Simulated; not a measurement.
**Run report: C4H10OSi, molecular dynamics**

C4H10OSi, computed with RKS revPBE/6-31G*.

The geometry comes from this level: PBE0-D4/def2-TZVP.

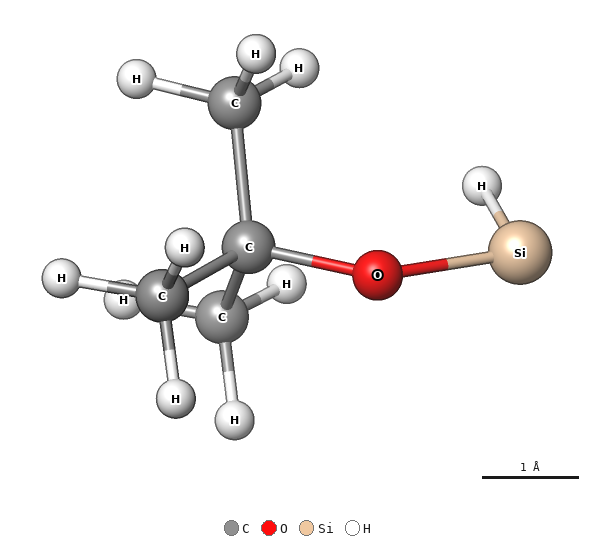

*The starting structure (ball-and-stick view, seen at a tilt).*

Key numbers

```csv
quantity,value
outcome,finished
mean temperature over the second half,591 K
trajectory,"20 steps, 10 fs"
ensemble,nvt_langevin
temperature in the input,1000 K
time step,0.5 fs
potential energy (last step),−14230.5335 eV
SCF solution under orbital rotations (last step),stable
largest force (length of the vector) (last step),3.063 eV/Å
dipole moment (last step),1.55 D
hardware,"4 threads of Arm Neoverse V2, 23 GiB of memory available, shared host"
wall time,30 s (CPU time 1.9 min)
peak memory,0.17 GiB
```

Notes

So short a trajectory is not equilibrated. The logged temperature at the start can lie below the typed one, since it is counted over all degrees of freedom. The temperature stays far from the 1000 K of the thermostat over the second half: the run isn't equilibrated.

Input file
```yaml
crystal:
  periodic: [false, false, false]
  atoms:
    - {symbol: C, position_ang: [-0.129589, -0.979832, 1.018673]}
    - {symbol: C, position_ang: [0.183512, 0.109252, 0.006356]}
    - {symbol: C, position_ang: [1.669865, 0.156607, -0.297276]}
    - {symbol: C, position_ang: [-0.625203, -0.077697, -1.266421]}
    - {symbol: O, position_ang: [-0.137596, 1.391594, 0.582212]}
    - {symbol: Si, position_ang: [-1.504932, 2.085928, 1.152760]}
    - {symbol: H, position_ang: [0.133688, -1.960646, 0.617061]}
    - {symbol: H, position_ang: [-1.194972, -0.984596, 1.259265]}
    - {symbol: H, position_ang: [0.440454, -0.819852, 1.936487]}
    - {symbol: H, position_ang: [1.888599, 0.966635, -0.995573]}
    - {symbol: H, position_ang: [2.002043, -0.784689, -0.740833]}
    - {symbol: H, position_ang: [2.238549, 0.329630, 0.618296]}
    - {symbol: H, position_ang: [-0.407917, 0.724408, -1.975179]}
    - {symbol: H, position_ang: [-0.377386, -1.030502, -1.739023]}
    - {symbol: H, position_ang: [-1.694694, -0.074913, -1.044746]}
    - {symbol: H, position_ang: [-2.507224, 0.926074, 0.912341]}
basis:
  gaussian: {orbitals: "6-31G*"}
hamiltonian: {xc: {name: revPBE}}
md: {timestep: 0.5 fs, n_steps: 20, ensemble: nvt_langevin, temperature: 1000, initial_velocities: maxwell_boltzmann, friction: 0.01, seed: 297}
```

Launched with:
```bash
dft run in.yaml --threads 4 --pin off --events-out ev --progress --plain --max-ram 11315MiB
```

Output
```
Functional definition: revPBE
  name "revPBE"
  cite "Zhang & Yang, Phys. Rev. Lett. 80, 890 (1998) doi:10.1103/PhysRevLett.80.890"
  cite "Perdew, Burke & Ernzerhof, Phys. Rev. Lett. 77, 3865 (1996) doi:10.1103/PhysRevLett.77.3865"
  parameter kappa = 1.245
  parameter beta = 0.06672455060314922
  exchange = pbe_x(kappa = kappa, mu = beta*pi^2/3)
  correlation = pbe_c(beta = beta)
1449 factors; their error is unknown
mean field evaluation 1: about -14218.4603 eV, gradient 7.6e1 eV
mean field evaluation 2: about -14161.7372 eV, gradient 1.6e2 eV
mean field evaluation 4: about -14231.1788 eV, gradient 6.7e0 eV
mean field evaluation 8: about -14231.3230 eV, gradient 3.1e-1 eV
mean field evaluation 16: about -14231.2058 eV, gradient 3.0e-3 eV
mean field -14231.20582232 eV, -522.9871677126 hartree, gradient 3.9e-5 eV, S^2 0.000000; 0 other end points of the search recorded, 0 dependent functions left out
the calculation of the forces begins
reference -14231.20586046 eV, -522.9871691140 hartree; 28, 28 occupied and 86, 86 virtual orbitals, 1449 factors
md step     0: t =     0.00 fs  T =   937.5 K  F+E_penalty+E_count = -14231.20582232 eV  E_kin = 1.938900 eV  (30 SCF iters)
these checks for a lower state are left out or cut short: starts, cluster_reference, orbital_swaps, neighbouring_geometries, increment
1449 factors; their error is unknown
mean field -14231.18597791 eV, -522.9864384440 hartree, gradient 1.9e-5 eV, S^2 0.000000; 0 other end points of the search recorded, 0 dependent functions left out
[... from here on the field's lines of each further geometry are left out, up to the last ...]
md step     1: t =     0.50 fs  T =   907.7 K  F+E_penalty+E_count = -14231.18597791 eV  E_kin = 1.877353 eV  (30 SCF iters)
md step     2: t =     1.00 fs  T =   893.4 K  F+E_penalty+E_count = -14231.11740501 eV  E_kin = 1.847695 eV  (30 SCF iters)
md step     3: t =     1.50 fs  T =   806.8 K  F+E_penalty+E_count = -14231.01759850 eV  E_kin = 1.668580 eV  (30 SCF iters)
md step     4: t =     2.00 fs  T =   759.9 K  F+E_penalty+E_count = -14230.91374703 eV  E_kin = 1.571659 eV  (30 SCF iters)
md step     5: t =     2.50 fs  T =   720.9 K  F+E_penalty+E_count = -14230.82490261 eV  E_kin = 1.490995 eV  (31 SCF iters)
md step     6: t =     3.00 fs  T =   711.7 K  F+E_penalty+E_count = -14230.75579166 eV  E_kin = 1.471920 eV  (30 SCF iters)
md step     7: t =     3.50 fs  T =   705.2 K  F+E_penalty+E_count = -14230.70609888 eV  E_kin = 1.458364 eV  (31 SCF iters)
md step     8: t =     4.00 fs  T =   666.3 K  F+E_penalty+E_count = -14230.67228584 eV  E_kin = 1.377939 eV  (31 SCF iters)
md step     9: t =     4.50 fs  T =   672.2 K  F+E_penalty+E_count = -14230.64303116 eV  E_kin = 1.390197 eV  (32 SCF iters)
md step    10: t =     5.00 fs  T =   616.0 K  F+E_penalty+E_count = -14230.61074469 eV  E_kin = 1.274021 eV  (31 SCF iters)
md step    11: t =     5.50 fs  T =   609.8 K  F+E_penalty+E_count = -14230.57965350 eV  E_kin = 1.261205 eV  (31 SCF iters)
md step    12: t =     6.00 fs  T =   612.6 K  F+E_penalty+E_count = -14230.54840653 eV  E_kin = 1.266942 eV  (32 SCF iters)
md step    13: t =     6.50 fs  T =   583.7 K  F+E_penalty+E_count = -14230.51320254 eV  E_kin = 1.207276 eV  (32 SCF iters)
md step    14: t =     7.00 fs  T =   586.3 K  F+E_penalty+E_count = -14230.48292622 eV  E_kin = 1.212511 eV  (32 SCF iters)
md step    15: t =     7.50 fs  T =   586.3 K  F+E_penalty+E_count = -14230.46059274 eV  E_kin = 1.212522 eV  (33 SCF iters)
md step    16: t =     8.00 fs  T =   595.3 K  F+E_penalty+E_count = -14230.44359770 eV  E_kin = 1.231227 eV  (33 SCF iters)
md step    17: t =     8.50 fs  T =   587.6 K  F+E_penalty+E_count = -14230.43738815 eV  E_kin = 1.215263 eV  (33 SCF iters)
md step    18: t =     9.00 fs  T =   569.3 K  F+E_penalty+E_count = -14230.45202728 eV  E_kin = 1.177385 eV  (33 SCF iters)
md step    19: t =     9.50 fs  T =   572.5 K  F+E_penalty+E_count = -14230.48972961 eV  E_kin = 1.184089 eV  (31 SCF iters)
the calculation of the forces begins
reference -14230.53351649 eV, -522.9624609291 hartree; 28, 28 occupied and 86, 86 virtual orbitals, 1449 factors
1449 factors; their error is unknown
mean field evaluation 192: about -14230.6471 eV, gradient 3.9e-1 eV
mean field -14230.53347765 eV, -522.9624595017 hartree, gradient 2.8e-5 eV, S^2 0.000000; 1 other end points of the search recorded, 0 dependent functions left out
the calculation of the forces begins
reference -14230.53351649 eV, -522.9624609291 hartree; 28, 28 occupied and 86, 86 virtual orbitals, 1449 factors
md step    20: t =    10.00 fs  T =   582.9 K  F+E_penalty+E_count = -14230.53347765 eV  E_kin = 1.205448 eV  (31 SCF iters)
```

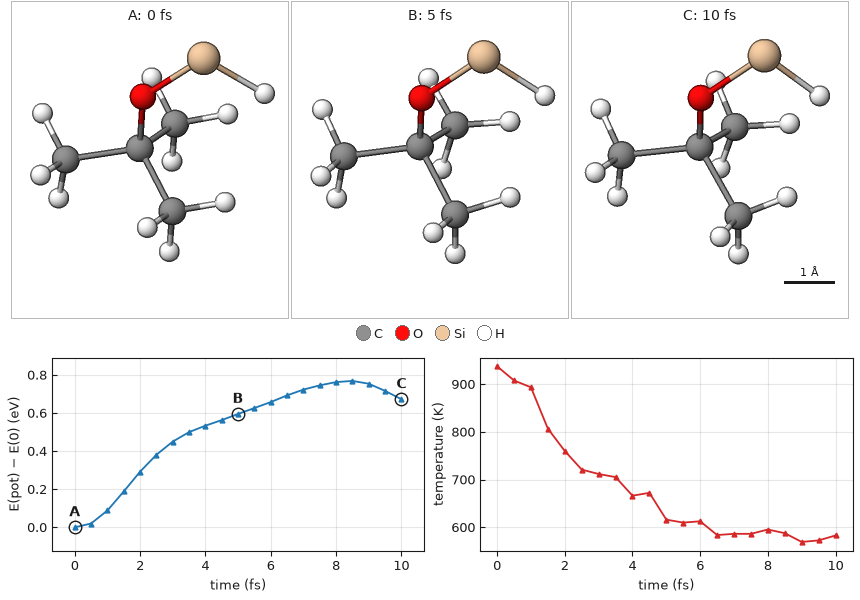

*Frames of the molecular dynamics (ball-and-stick, seen at a tilt) above the curves, on which the letters mark them.*

The trajectory kept here has 21 frames over 10 fs. The temperature starts at 938 K, ranges from 569 to 938 K and averages 591 K over the second half. The potential energy ends 0.672 eV above its first value. After an unweighted best fit of the last frame on the first, the root-mean-square displacement is 0.16 Å, and H7 has moved furthest (0.33 Å).

```
Total energy: -14230.53351649 eV, -522.9624609291 hartree
Atom 0 at    -0.142257    -1.028163     0.840512 Å, force    -0.436047    -0.149557    -0.251006 eV/Å
Atom 1 at     0.173059     0.160087    -0.030805 Å, force     1.133412    -1.375637    -2.008303 eV/Å
Atom 2 at     1.761204     0.154567    -0.274633 Å, force    -1.867716     1.618039    -1.661387 eV/Å
Atom 3 at    -0.751968    -0.095486    -1.371749 Å, force     2.458540    -0.014050     1.216513 eV/Å
Atom 4 at    -0.078831     1.368896     0.576964 Å, force    -1.200398     2.577609     1.139642 eV/Å
Atom 5 at    -1.487270     2.080049     1.278541 Å, force     0.907736    -0.343023    -0.452984 eV/Å
Atom 6 at     0.282826    -1.807590     0.230700 Å, force    -0.018047    -1.359935     0.102399 eV/Å
Atom 7 at    -1.215557    -1.189399     1.017788 Å, force    -0.080436    -0.054287    -0.087479 eV/Å
Atom 8 at     0.366130    -0.989086     1.781804 Å, force     0.596483     0.043128     1.035724 eV/Å
Atom 9 at     1.996447     1.027307    -0.974306 Å, force    -0.026212    -0.667156     0.949944 eV/Å
Atom 10 at     1.998115    -0.725128    -0.839801 Å, force     0.548600    -1.023095    -0.301138 eV/Å
Atom 11 at     2.306512     0.224531     0.661268 Å, force     0.246351     0.052588     0.366788 eV/Å
Atom 12 at    -0.672352     0.690267    -2.106684 Å, force     0.189073     0.577917    -0.517296 eV/Å
Atom 13 at    -0.562495    -1.088722    -1.826305 Å, force     0.120641     0.277339     0.100505 eV/Å
Atom 14 at    -1.703317    -0.097204    -0.927530 Å, force    -2.025365    -0.011372     0.272032 eV/Å
Atom 15 at    -2.391231     0.902960     0.890394 Å, force    -0.546616    -0.148507     0.096045 eV/Å
Dipole moment:    -0.011916    -0.297858    -0.121993 e Å
```

Trajectory as extended XYZ (Å, eV, eV/Å), 6 of the 21 frames kept, from step=0 to step=20
```
16
Properties=species:S:1:pos:R:3:forces:R:3 step=0 time_fs=0.0 energy=-14231.20582 temperature=937.5
C    -0.1296   -0.9798    1.0187   -0.0639  -0.1904   0.1780
C     0.1835    0.1093    0.0064    0.0172  -0.2968  -0.1210
C     1.6699    0.1566   -0.2973    0.2631   0.0217  -0.0485
C    -0.6252   -0.0777   -1.2664   -0.1501  -0.0335  -0.2198
O    -0.1376    1.3916    0.5822    0.8948   0.3359  -0.0613
Si   -1.5049    2.0859    1.1528   -0.9106   0.7781   0.5047
H     0.1337   -1.9606    0.6171    0.0852  -0.3715  -0.1069
H    -1.1950   -0.9846    1.2593   -0.3518  -0.0454   0.1103
H     0.4405   -0.8199    1.9365    0.1904   0.0218   0.3494
H     1.8886    0.9666   -0.9956    0.1237   0.2846  -0.2501
H     2.0020   -0.7847   -0.7408    0.1539  -0.3205  -0.1599
H     2.2385    0.3296    0.6183    0.2448   0.0643   0.3079
H    -0.4079    0.7244   -1.9752    0.0526   0.2726  -0.2858
H    -0.3774   -1.0305   -1.7390    0.0642  -0.3333  -0.2037
H    -1.6947   -0.0749   -1.0447   -0.3704  -0.0113   0.0238
H    -2.5072    0.9261    0.9123   -0.2432  -0.1764  -0.0169
16
Properties=species:S:1:pos:R:3:forces:R:3 step=4 time_fs=2.0 energy=-14230.91375 temperature=759.9
C    -0.1386   -0.9820    0.9861    2.7426  -0.7884  -0.1459
C     0.1761    0.1349    0.0096    0.5223  -1.3913  -1.1823
C     1.6833    0.1635   -0.2810    0.0296  -1.1721   1.0769
C    -0.6457   -0.0903   -1.2949   -1.9231  -0.0555   1.7600
O    -0.1231    1.3823    0.5757   -0.0041   1.4355   0.4381
Si   -1.5013    2.0849    1.1807   -0.6743   0.0243   0.1440
H     0.2052   -1.9386    0.4908   -0.4707   0.4600   0.6016
H    -1.1717   -0.9923    1.1652   -1.8661  -0.3181   0.7038
H     0.4897   -0.8312    1.9100   -0.6817  -0.2287  -0.3637
H     1.8745    0.9213   -0.9860    0.5884   1.6354  -0.9397
H     2.0241   -0.7615   -0.7674   -0.0230  -0.3261   0.1421
H     2.2572    0.3050    0.6723   -0.1926   0.0913  -0.6142
H    -0.4834    0.7108   -1.9839    0.2207   0.8262  -0.8726
H    -0.4282   -1.0510   -1.7582    0.1161  -0.3474  -0.1856
H    -1.7714   -0.0730   -0.9799    1.5512  -0.1147  -0.6792
H    -2.5142    0.8853    0.9047    0.0648   0.2697   0.1167
16
Properties=species:S:1:pos:R:3:forces:R:3 step=8 time_fs=4.0 energy=-14230.67229 temperature=666.3
C    -0.1404   -0.9891    0.9498    1.9994  -0.9077  -0.0362
C     0.1685    0.1577    0.0076    1.0366  -2.4250  -1.9763
C     1.7008    0.1666   -0.2704   -0.3702  -1.5852   0.0889
C    -0.6717   -0.0993   -1.3170   -1.7349   1.0121   1.5467
O    -0.1099    1.3722    0.5710   -0.7371   2.5618   0.9683
Si   -1.4971    2.0838    1.2068   -0.3306  -0.3501  -0.1027
H     0.2679   -1.8980    0.3758   -0.8438   0.5879   1.0902
H    -1.2179   -1.0217    1.0956   -0.2950  -0.4409   0.5853
H     0.5129   -0.8437    1.8825   -1.1576  -0.3908  -0.6853
H     1.8734    0.9243   -0.9961    0.6876   1.4087  -0.5005
H     2.0313   -0.7710   -0.7937   -0.2320   0.2401   0.5092
H     2.2638    0.2657    0.6886   -0.0858   0.2669  -0.5798
H    -0.5325    0.7318   -2.0373   -0.0011  -0.2276   0.0088
H    -0.4736   -1.0736   -1.7771    0.1344  -0.0787  -0.0602
H    -1.7959   -0.0809   -0.9362    1.8030  -0.0837  -1.0271
H    -2.5045    0.8694    0.9094    0.1273   0.4121   0.1708
16
Properties=species:S:1:pos:R:3:forces:R:3 step=12 time_fs=6.0 energy=-14230.54841 temperature=612.6
C    -0.1398   -0.9996    0.9125    0.0774  -0.4624  -0.0109
C     0.1643    0.1723   -0.0020    1.3239  -2.9719  -2.3648
C     1.7201    0.1648   -0.2639   -0.7205  -0.4731  -1.8569
C    -0.7015   -0.1023   -1.3370   -0.1702   1.4754   0.6612
O    -0.0988    1.3644    0.5681   -1.2294   3.3668   1.3786
Si   -1.4946    2.0825    1.2328    0.0584  -0.5685  -0.3169
H     0.2941   -1.8354    0.2974   -0.7265  -0.1792   0.9771
H    -1.2718   -1.0658    1.0578    1.3416  -0.3364   0.2888
H     0.4878   -0.8625    1.8402   -0.8599  -0.3976  -0.2812
H     1.8988    0.9661   -1.0282    0.4164  -0.0149   0.8620
H     2.0308   -0.7748   -0.8117   -0.2168   0.4440   0.6143
H     2.2740    0.2416    0.6853    0.1222   0.3543  -0.2115
H    -0.5696    0.7566   -2.0903   -0.1491  -1.1038   0.7430
H    -0.5149   -1.0984   -1.7948    0.1350   0.4422   0.1140
H    -1.7555   -0.0897   -0.9255    0.5567   0.0147  -0.7932
H    -2.4783    0.8662    0.9039    0.0408   0.4103   0.1963
16
Properties=species:S:1:pos:R:3:forces:R:3 step=16 time_fs=8.0 energy=-14230.44360 temperature=595.3
C    -0.1400   -1.0140    0.8758   -1.1199   0.1242   0.0687
C     0.1656    0.1716   -0.0143    1.3779  -2.5541  -2.3758
C     1.7414    0.1591   -0.2655   -1.4837   0.7658  -2.7026
C    -0.7309   -0.1012   -1.3537    2.4338   1.0808  -0.0537
O    -0.0882    1.3605    0.5713   -1.3886   3.4087   1.4668
Si   -1.4916    2.0816    1.2581    0.5033  -0.5787  -0.4566
H     0.2955   -1.7907    0.2617   -0.2251  -1.3177   0.2579
H    -1.2723   -1.1240    1.0349    1.4224  -0.1693   0.0439
H     0.4328   -0.9163    1.8003   -0.1124  -0.1769   0.5369
H     1.9425    1.0104   -1.0232    0.1468  -0.7815   1.3596
H     2.0117   -0.7532   -0.8293    0.1356  -0.1045   0.2911
H     2.2840    0.2290    0.6672    0.4197   0.2803   0.4151
H    -0.6166    0.7377   -2.1133   -0.0751  -0.8269   0.6184
H    -0.5458   -1.1029   -1.8138    0.1506   0.5673   0.1853
H    -1.6954   -0.0999   -0.9337   -1.9768   0.0681   0.1692
H    -2.4360    0.8805    0.8929   -0.2084   0.2143   0.1758
16
Properties=species:S:1:pos:R:3:forces:R:3 step=20 time_fs=10.0 energy=-14230.53348 temperature=582.9
C    -0.1423   -1.0282    0.8405   -0.4360  -0.1496  -0.2510
C     0.1731    0.1601   -0.0308    1.1334  -1.3756  -2.0083
C     1.7612    0.1546   -0.2746   -1.8677   1.6180  -1.6614
C    -0.7520   -0.0955   -1.3717    2.4585  -0.0140   1.2165
O    -0.0788    1.3689    0.5770   -1.2004   2.5776   1.1396
Si   -1.4873    2.0800    1.2785    0.9077  -0.3430  -0.4530
H     0.2828   -1.8076    0.2307   -0.0180  -1.3599   0.1024
H    -1.2156   -1.1894    1.0178   -0.0804  -0.0543  -0.0875
H     0.3661   -0.9891    1.7818    0.5965   0.0431   1.0357
H     1.9964    1.0273   -0.9743   -0.0262  -0.6672   0.9499
H     1.9981   -0.7251   -0.8398    0.5486  -1.0231  -0.3011
H     2.3065    0.2245    0.6613    0.2464   0.0526   0.3668
H    -0.6724    0.6903   -2.1067    0.1891   0.5779  -0.5173
H    -0.5625   -1.0887   -1.8263    0.1206   0.2773   0.1005
H    -1.7033   -0.0972   -0.9275   -2.0254  -0.0114   0.2720
H    -2.3912    0.9030    0.8904   -0.5466  -0.1485   0.0960
```
